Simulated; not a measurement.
# How fast a defect catches an electron: V_F in ScOF

An F vacancy (V_F) in ScOF (P2₁/c), in a supercell of 48 atoms. It takes up an electron and goes from charge +1 to 0, without light: the energy goes into the lattice (LDA curves).

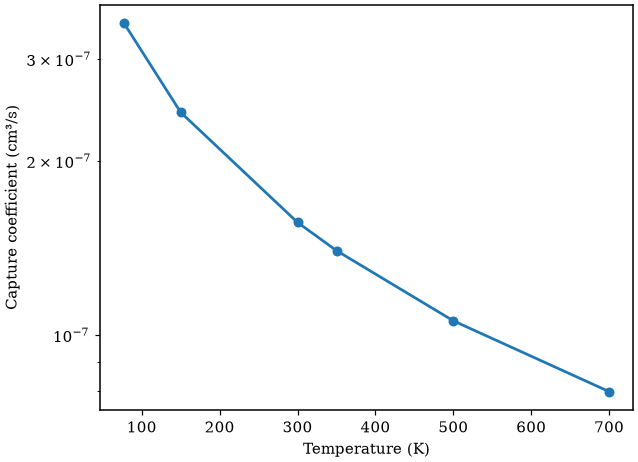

At 300 K the coefficient is 1.6 × 10⁻⁷ cm³/s. With 1 × 10¹⁶ such defects per cm³ a free electron would last about 6.4 × 10⁻¹⁰ s if nothing else caught it; capture with light isn't counted. From 77 to 700 K it changes by a factor of 4.3, downwards. The rate allows for one effective coordinate of the defect and for a long-range polar vibration of the host, which can carry much of it. In LDA each capture sets 0.81 eV free, which goes into vibrations; as the gap is too small there, the true figure may well be larger. Such rates depend exponentially on the curves, so errors of a power of ten or more are common, and a semilocal functional misplaces the level. Whether ScOF takes this structure at room conditions isn't tested here.

Values given without a source come from calculations.

Wall times in the study that this comes from, which may hold more runs than are used here, all on 4 threads of Intel Xeon 6975P-C (Granite Rapids), shared host:

| run | level | formula | atoms | charge | k-mesh | cutoff | runs | wall time |
| --- | --- | --- | --- | --- | --- | --- | --- | --- |
| relaxation of atoms | LDA | Sc16O16F15 | 47 | +1 | 1×1×1 | 420 eV | 1 | 9.5 s |
| relaxation of atoms | LDA, spin-polarised | Sc16O16F15 | 47 | 0 | 1×1×1 | 420 eV | 1 | 20 s |
| relaxation of atoms | LDA | ScOF | 48 | 0 | 1×1×1 | 420 eV | 1 | 8.1 s |
| SCF | LDA | Sc16O16F15 | 47 | +1 | 1×1×1 | 420 eV | 1 | 2.6 s |
| SCF | LDA, spin-polarised | Sc16O16F15 | 47 | 0 | 1×1×1 | 420 eV | 1 | 7.4 s |
| SCF and fields at the nuclei | LDA, spin-polarised | Sc16O16F15 | 47 | 0 | 1×1×1 | 420 eV | 1 | 11 s |
| SCF | LDA | ScOF | 48 | 0 | 1×1×1 | 420 eV | 1 | 2.8 s |
| SCF and bands | LDA | ScOF | 12 | 0 | 6×6×6 | 420 eV | 2 | 14 to 15 s each |
| SCF, from a saved state | LDA | Sc16O16F15 | 47 | +1 | 1×1×1 | 420 eV | 5 | 1.2 to 2.4 s each |
| SCF, from a saved state | LDA, spin-polarised | Sc16O16F15 | 47 | 0 | 1×1×1 | 420 eV | 5 | 2.5 to 5.9 s each |
| SCF | LDA, spin-polarised | Sc16O16F15 | 47 | 0 | 1×1×1 | 820 eV | 1 | 15 s |
| SCF, from a saved state | LDA, spin-polarised | Sc16O16F15 | 47 | 0 | 1×1×1 | 820 eV | 4 | 10 to 11 s each |
| SCF and states at listed k-points, from a saved state | LDA | ScOF | 12 | 0 | 6×6×6 | 420 eV | 1 | 2.7 s |
| capture-carriers (post-processing) | LDA | Sc16O16F15 | 47 | 0 | – | – | 1 | 0.26 s |

Each time is that of one step. Some steps read the files of earlier runs, which need not all be listed here.
